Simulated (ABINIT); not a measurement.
# A GW chain in ABINIT: TiO2 (Imma), part 3 of 3

Wanted: ground state, empty states, screening and self-energy for TiO2 (Imma).

ABINIT 10.8.3; LDA and many-body steps on it, plane waves. Known limits of the many-body steps: not at the basis limit; coarse k mesh.

So far. Step 3 (Bands along the symmetry lines): The gap is 1.779 eV, as in the run before at this level. Step 4 (Empty states on the mesh, 2×2×2 mesh, 273 bands): On this mesh the gap is 1.779 eV.

**5. Screening, 2×2×2 mesh, 249 bands, screening to 106.1 eV**

The RPA dielectric matrix is built and inverted for each q.

This step: RPA screening on LDA, plane waves, norm-conserving pseudopotentials.

File run.abi:

```
acell 3*1.0 Angstrom
rprim 
  -2.973160000000 3.287369000000 3.287402000000
  2.973160000000 -3.287369000000 3.287402000000
  2.973160000000 3.287369000000 -3.287402000000
ntypat 2
znucl 22 8
natom 12
typat 1 1 1 1 2 2 2 2 2 2 2 2
xred 
  0.504755000000 0.754755000000 0.750000000000
  0.495245000000 0.245245000000 0.250000000000
  -0.000000000000 0.000000000000 0.500000000000
  -0.000000000000 0.500000000000 0.000000000000
  0.304919000000 0.304770000000 0.499851000000
  0.195484000000 0.250383000000 0.945101000000
  0.304919000000 0.805068000000 0.000149000000
  0.805282000000 0.250383000000 0.554899000000
  0.194718000000 0.749617000000 0.445101000000
  0.804516000000 0.749617000000 0.054899000000
  0.695081000000 0.194932000000 0.999851000000
  0.695081000000 0.695230000000 0.500149000000
pp_dirpath "pseudos"
pseudos "Ti.upf, O.upf"
ecut 38
ngkpt 2 2 2
nshiftk 1
shiftk 0 0 0
kptopt 1
chksymbreak 0
istwfk *1
occopt 1
irdwfk 1
optdriver 3
nband 249
ecuteps 3.9
inclvkb 2
awtr 1
symchi 1
indata_prefix "in"
outdata_prefix "out"
tmpdata_prefix "tmp"
```

On the command line:

```bash
$ OMP_NUM_THREADS=1 mpirun -n 8 abinit run.abi > log
```

Numbers of over 12 decimals in the logs are rounded to 6 here.

Log:

```text
.Version 10.8.3 of ABINIT. v10.8.2 released Aug 2026.

 Symmetries : space group C2/m (# 12); Bravais mC (1-face-center monocl.)
[... echo of the input left out ...]
== DATASET  1 ==================================================================
-   mpi_nproc: 8, omp_nthreads: 1 (-1 if OMP is not activated)

--- !DatasetInfo
iteration_state: {dtset: 1, }
dimensions: {natom: 12, nkpt: 6, mband: 249, nsppol: 1, nspinor: 1, nspden: 1, mpw: 9783, }
cutoff_energies: {ecut:  38.0, pawecutdg:  -1.0, }
electrons: {nelect:   9.60000000E+01, charge:   0.00000000E+00, occopt:   1.00000000E+00, tsmear:   1.00000000E-02, }

 SCREENING: Calculation of the susceptibility and dielectric matrices

 Based on a program developped by R.W. Godby, V. Olevano, G. Onida, and L. Reining.
 Incorporated in ABINIT by V. Olevano, G.-M. Rignanese, and M. Torrent.
.Using double precision arithmetic ; gwpc =  8

[... cell and pseudopotentials left out ...]
--------------------------------------------------------------------------------

 ==== K-mesh for the wavefunctions ====
 Number of points in the irreducible wedge :     6
[... list of points left out ...]
 Together with  4 symmetry operations and time-reversal symmetry
 yields     8 points in the full Brillouin Zone.

 ==== Q-mesh for the screening function ====
 Number of points in the irreducible wedge :     6
[... list of points left out ...]
 Together with  4 symmetry operations and time-reversal symmetry
 yields     8 points in the full Brillouin Zone.

 setmesh: FFT mesh size selected  =    36x   36x   36
          total number of points  =        46656

 vcoul_init : cutoff-mode = AUXILIARY_FUNCTION
 q-points for optical limit:   1
     1)      0.000010    0.000020    0.000030

- screening: taking advantage of time-reversal symmetry
- Maximum band index for partially occupied states nbvw = 48
- Remaining bands to be divided among processors   nbcw = 201
- Number of bands treated by each node ~25

 Number of electrons calculated from density =   96.0000; Expected =   96.0000
 average of density, n =  0.110687
 r_s =    1.2920
 omega_plasma =   32.0925 [eV]

 calculating chi0 at frequencies [eV] :
  1    0.000000E+00    0.000000E+00
  2    0.000000E+00    3.209247E+01

--------------------------------------------------------------------------------
  q-point number  1        q = ( 0.000000, 0.000000, 0.000000) [r.l.u.]
--------------------------------------------------------------------------------
[... chi0 elements left out ...]
 For q-point:  0.000010 0.000020 0.000030
  dielectric constant =   9.7027
  dielectric constant without local fields =  10.1473

  Average fulfillment of the sum rule on Im[epsilon] for q-point    1 :     60.60  [%]
[... wings left out ...]
  q-point number  2        q = ( 0.500000, 0.000000, 0.000000) [r.l.u.]
--------------------------------------------------------------------------------
[... chi0 elements left out ...]
  Average fulfillment of the sum rule on Im[epsilon] for q-point    2 :     64.79  [%]

 [... 4 further q-points ...]
```

Run time: 2.3 min. Hardware: 8 MPI ranks of Arm Neoverse V2, shared host; peak memory 4.5 GiB.

This step gave:

```yaml
eps_infinity_with_local_fields_on_this_mesh_along_the_program_s_q_direction: 9.703
the_same_without_local_fields: 10.15
plasma_frequency: 32.09 eV
plane_waves_in_the_screening_matrix: 329
```

Local fields lower ε∞ by 4 %. On a Γ-centred mesh this coarse the value itself is usually too large, while a short band sum pulls it down.

**6. Self-energy, 2×2×2 mesh, 249 bands, screening to 106.1 eV**

The self-energy is evaluated for the states that the input lists, and the levels follow from it, in one-shot runs by the linearised quasiparticle equation.

This step: G0W0 on LDA, plane waves, norm-conserving pseudopotentials.

Changes to run.abi since step 5:

```diff
@@ -33,8 +33,25 @@
 irdwfk 1
-optdriver 3
+optdriver 4
 nband 249
+gwcalctyp 0
+ecutsigx 38
+symsigma 1
+nkptgw 6
+kptgw 
+  0.0000000000 0.0000000000 0.0000000000
+  0.5000000000 0.0000000000 0.0000000000
+  0.0000000000 0.5000000000 0.0000000000
+  0.5000000000 0.5000000000 0.0000000000
+  0.0000000000 0.5000000000 0.5000000000
+  0.5000000000 0.5000000000 0.5000000000
+bdgw 
+  25 52
+  25 52
+  25 52
+  25 52
+  25 52
+  25 52
 ecuteps 3.9
-inclvkb 2
-awtr 1
-symchi 1
+irdscr 1
+ppmodel 1
 indata_prefix "in"
```

Log:

```text
.Version 10.8.3 of ABINIT. v10.8.2 released Aug 2026.

 Symmetries : space group C2/m (# 12); Bravais mC (1-face-center monocl.)
[... echo of the input left out ...]
== DATASET  1 ==================================================================
-   mpi_nproc: 8, omp_nthreads: 1 (-1 if OMP is not activated)

--- !DatasetInfo
iteration_state: {dtset: 1, }
dimensions: {natom: 12, nkpt: 6, mband: 249, nsppol: 1, nspinor: 1, nspden: 1, mpw: 9783, }
cutoff_energies: {ecut:  38.0, pawecutdg:  -1.0, }
electrons: {nelect:   9.60000000E+01, charge:   0.00000000E+00, occopt:   1.00000000E+00, tsmear:   1.00000000E-02, }

 SIGMA: Calculation of the GW corrections

 Based on a program developped by R.W. Godby, V. Olevano, G. Onida, and L. Reining.
 Incorporated in ABINIT by V. Olevano, G.-M. Rignanese, and M. Torrent.
.Using double precision arithmetic ; gwpc =  8

[... cell and pseudopotentials left out ...]
--------------------------------------------------------------------------------

 ==== K-mesh for the wavefunctions ====
 Number of points in the irreducible wedge :     6
[... list of points left out ...]
 Together with  4 symmetry operations and time-reversal symmetry
 yields     8 points in the full Brillouin Zone.

 ==== Q-mesh for screening function ====
 Number of points in the irreducible wedge :     6
[... list of points left out ...]
 Together with  4 symmetry operations and time-reversal symmetry
 yields     8 points in the full Brillouin Zone.

 vcoul_init : cutoff-mode = AUXILIARY_FUNCTION
 q-points for optical limit:   1
     1)      0.000010    0.000020    0.000030
 setmesh: FFT mesh size selected  =    54x   54x   54
          total number of points  =       157464

 Number of electrons calculated from density =   96.0000; Expected =   96.0000
 average of density, n =  0.110687
 r_s =    1.2920
 omega_plasma =   32.0925 [eV]

 === KS Band Gaps ===
  >>>> For spin  1
   Minimum direct gap =   1.7789 [eV], located at k-point      :   0.0000  0.0000  0.0000
   Fundamental gap    =   1.7789 [eV], Top of valence bands at :   0.0000  0.0000  0.0000
                                       Bottom of conduction at :   0.0000  0.0000  0.0000
 SIGMA fundamental parameters:
 PLASMON POLE MODEL  1
 number of plane-waves for SigmaX                 9783
 number of plane-waves for SigmaC and W            329
 number of plane-waves for wavefunctions          9783
 number of bands                                   249
 number of independent spin polarizations            1
 number of spinorial components                      1
 number of k-points in IBZ                           6
 number of q-points in IBZ                           6
 number of symmetry operations                       4
 number of k-points in BZ                            8
 number of q-points in BZ                            8
 number of frequencies for dSigma/dE                 9
 frequency step for dSigma/dE [eV]                0.25
 number of omega for Sigma on real axis              0
 max omega for Sigma on real axis  [eV]           0.00
 zcut for avoiding poles [eV]                     0.10

 EPSILON^-1 parameters (SCR file):
 dimension of the eps^-1 matrix on file            329
 dimension of the eps^-1 matrix used               329
 number of plane-waves for wavefunctions          9783
 number of bands                                   249
 number of q-points in IBZ                           6
 number of frequencies                               2
 number of real frequencies                          1
 number of imag frequencies                          1

 matrix elements of self-energy operator (all in [eV])

 Perturbative Calculation

--- !SelfEnergy_ee
iteration_state: {dtset: 1, }
kpoint     : [   0.000,    0.000,    0.000, ]
spin       : 1
KS_gap     :    1.779
QP_gap     :    3.302
Delta_QP_KS:    1.523
data: !SigmaeeData |
     Band     E0 <VxcDFT>   SigX SigC(E0)      Z dSigC/dE  Sig(E)    E-E0       E
       25  -0.809 -17.498 -22.779   5.243   0.767  -0.305 -17.527  -0.029  -0.838
       26  -0.340 -18.811 -23.532   4.961   0.767  -0.303 -18.627   0.184  -0.157
       27   0.079 -15.881 -21.035   5.119   0.754  -0.326 -15.907  -0.026   0.053
       28   0.261 -16.533 -21.596   4.984   0.764  -0.309 -16.593  -0.060   0.201
       29   0.262 -16.535 -21.596   4.984   0.764  -0.309 -16.593  -0.059   0.203
       30   0.368 -17.588 -22.997   5.289   0.764  -0.309 -17.680  -0.092   0.277
       31   0.371 -17.588 -23.000   5.287   0.764  -0.309 -17.684  -0.095   0.276
       32   1.186 -19.484 -24.063   4.907   0.767  -0.303 -19.232   0.252   1.438
       33   1.186 -19.486 -24.063   4.907   0.767  -0.303 -19.232   0.253   1.439
       34   1.441 -19.549 -24.020   4.768   0.769  -0.300 -19.321   0.229   1.670
[...]
--- !SelfEnergy_ee
iteration_state: {dtset: 1, }
kpoint     : [   0.500,    0.000,    0.000, ]
spin       : 1
KS_gap     :    2.531
QP_gap     :    4.040
Delta_QP_KS:    1.510
data: !SigmaeeData |
     Band     E0 <VxcDFT>   SigX SigC(E0)      Z dSigC/dE  Sig(E)    E-E0       E
[...]
--- !SelfEnergy_ee
iteration_state: {dtset: 1, }
kpoint     : [   0.000,    0.500,    0.000, ]
spin       : 1
KS_gap     :    2.790
QP_gap     :    4.305
Delta_QP_KS:    1.515
data: !SigmaeeData |
     Band     E0 <VxcDFT>   SigX SigC(E0)      Z dSigC/dE  Sig(E)    E-E0       E
[...]
--- !SelfEnergy_ee
iteration_state: {dtset: 1, }
kpoint     : [   0.500,    0.500,    0.000, ]
spin       : 1
KS_gap     :    2.807
QP_gap     :    4.318
Delta_QP_KS:    1.512
data: !SigmaeeData |
     Band     E0 <VxcDFT>   SigX SigC(E0)      Z dSigC/dE  Sig(E)    E-E0       E
[...]
--- !SelfEnergy_ee
iteration_state: {dtset: 1, }
kpoint     : [   0.000,    0.500,    0.500, ]
spin       : 1
KS_gap     :    2.531
QP_gap     :    4.039
Delta_QP_KS:    1.508
data: !SigmaeeData |
     Band     E0 <VxcDFT>   SigX SigC(E0)      Z dSigC/dE  Sig(E)    E-E0       E
[...]
--- !SelfEnergy_ee
iteration_state: {dtset: 1, }
kpoint     : [   0.500,    0.500,    0.500, ]
spin       : 1
KS_gap     :    2.882
QP_gap     :    4.488
Delta_QP_KS:    1.606
data: !SigmaeeData |
     Band     E0 <VxcDFT>   SigX SigC(E0)      Z dSigC/dE  Sig(E)    E-E0       E
[...]
48   3.824 -20.030 -24.464   4.744   0.776  -0.289 -19.790   0.241   4.065
       49   6.706 -20.028 -12.030  -5.647   0.786  -0.273 -18.181   1.847   8.552
       50   6.714 -20.031 -12.036  -5.646   0.786  -0.273 -18.186   1.845   8.559
       51   7.337 -20.752 -12.190  -6.128   0.777  -0.287 -18.860   1.892   9.229
       52   7.338 -20.748 -12.198  -6.116   0.777  -0.287 -18.856   1.892   9.231

 New Fermi energy :        2.307525E-01 Ha ,    6.279094E+00 eV

 === QP Band Gaps ===
  >>>> For spin  1
   Minimum direct gap =   3.3024 [eV], located at k-point      :   0.0000  0.0000  0.0000
   Fundamental gap    =   3.2269 [eV], Top of valence bands at :   0.0000  0.0000  0.0000
                                       Bottom of conduction at :   0.5000  0.0000  0.0000

== END DATASET(S) ==============================================================
================================================================================

 -outvars: echo values of variables after computation  --------
           etotal      0.0000000000E+00
            nband         249
             nkpt           6
          spgroup          12
 [... the other variables as echoed above ...]

 Calculation completed.
```

It took 2.8 min on 8 MPI ranks; peak memory 5.5 GiB; 23 min of CPU time.

Numbers from this step:

- G0W0 gap on the mesh: 3.227 eV
- starting gap on the mesh: 1.779 eV
- k of the valence top: 0, 0, 0
- k of the conduction bottom: 0.5, 0, 0
- Z at the valence top: 0.768
- Z at the conduction bottom: 0.784
- least direct G0W0 gap on the computed points: 3.302 eV

The gap on the mesh goes from 1.78 eV to 3.23 eV, a correction of +1.45 eV.

Limits: finite bands, cutoff and mesh; coarse k mesh. v1 is the top filled band, c1 the lowest empty one. The levels before and after the correction (eV, zero at the valence-band top of each column):

```
           conduction bottom  valence top
Kohn-Sham               1.78         0.00
     G0W0               3.23         0.00
```

```
                     level  energy (eV)
Kohn-Sham          Γ v3-v2       -0.454
Kohn-Sham             Γ v1        0.000
Kohn-Sham             Γ c1        1.779
Kohn-Sham             Γ c2        2.034
Kohn-Sham             Γ c3        2.337
Kohn-Sham     (0.5 0 0) v3       -0.997
Kohn-Sham  (0.5 0 0) v2-v1       -0.718
Kohn-Sham  (0.5 0 0) c1-c2        1.814
Kohn-Sham     (0.5 0 0) c3        2.411
     G0W0          Γ v3-v2       -0.480
     G0W0             Γ v1        0.000
     G0W0             Γ c1        3.302
     G0W0             Γ c2        3.475
     G0W0             Γ c3        3.819
     G0W0     (0.5 0 0) v3       -1.131
     G0W0  (0.5 0 0) v2-v1       -0.816
     G0W0  (0.5 0 0) c1-c2        3.227
     G0W0     (0.5 0 0) c3        3.875
```

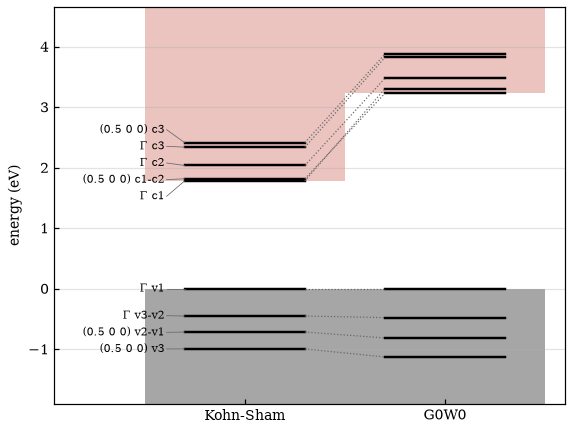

Levels before and after the correction. Shaded: valence and conduction bands.

**7. Where the time went**

Times are wall times on the hardware named with each run, good to a factor of about two.

```
                          step     time  share  memory (GiB)
                  ground state  2.5 min   18 %           1.1
bands along the symmetry lines  2.3 min   16 %           1.1
      empty states on the mesh  4.1 min   29 %          0.66
                     screening  2.3 min   16 %           4.5
                   self-energy  2.8 min   20 %           5.5
```

**8. What came out**

| Item | Value |
| --- | --- |
| LDA gap | 1.78 eV, direct |
| G0W0 gap on the mesh | 3.23 eV |
| GW settings | 2×2×2 mesh, 249 bands, screening to 106.1 eV, Godby-Needs plasmon pole |
| known limits | not at the basis limit; coarse k mesh |

In words: G0W0 moves the gap on the mesh from 1.78 eV to 3.23 eV (+1.45 eV), with Z of 0.77 and 0.78 at the edges. Local fields lower the RPA ε∞ on this mesh from 10.15 to 9.70; a Γ-centred mesh this coarse tends to raise both, most where the direct gap is narrow, while a short band sum lowers them. G0W0 makes the gap indirect: the least direct gap computed is 3.30 eV. Bands and cutoff are finite, so the gap is not at the basis limit. The miss can reach some tenths of an eV and take either sign; the mesh is an error of its own. The 2×2×2 mesh is coarse for this cell, which bears on the long-range parts of exchange and screening.

[Paths, hosts, dates, memory and timing lines, banners, echoed tables and standing remarks are left out of the program output.]

[Logs are printed without paths, hosts, clocks, repeated set-up lines and the standing remarks that a program may print on its own settings, such as how far it seeks lower states.]

[Runs of the session that timed out or met a known fault of the program may be left out.]

[Hosts, paths, dates, database ids (printed as entryN), source tags and the programs' standing remarks are cut or masked in the printed files.]

[G0W0 gaps are taken among the corrected bands and points alone; a level outside them can change the order at an edge.]

[Where the unnamed code stands beside ABINIT at settings called matched, ABINIT's density can come from a denser mesh and the files from another edition; pairs whose starting gaps differed by over 0.03 eV were left out, so agreement reads better than it is.]
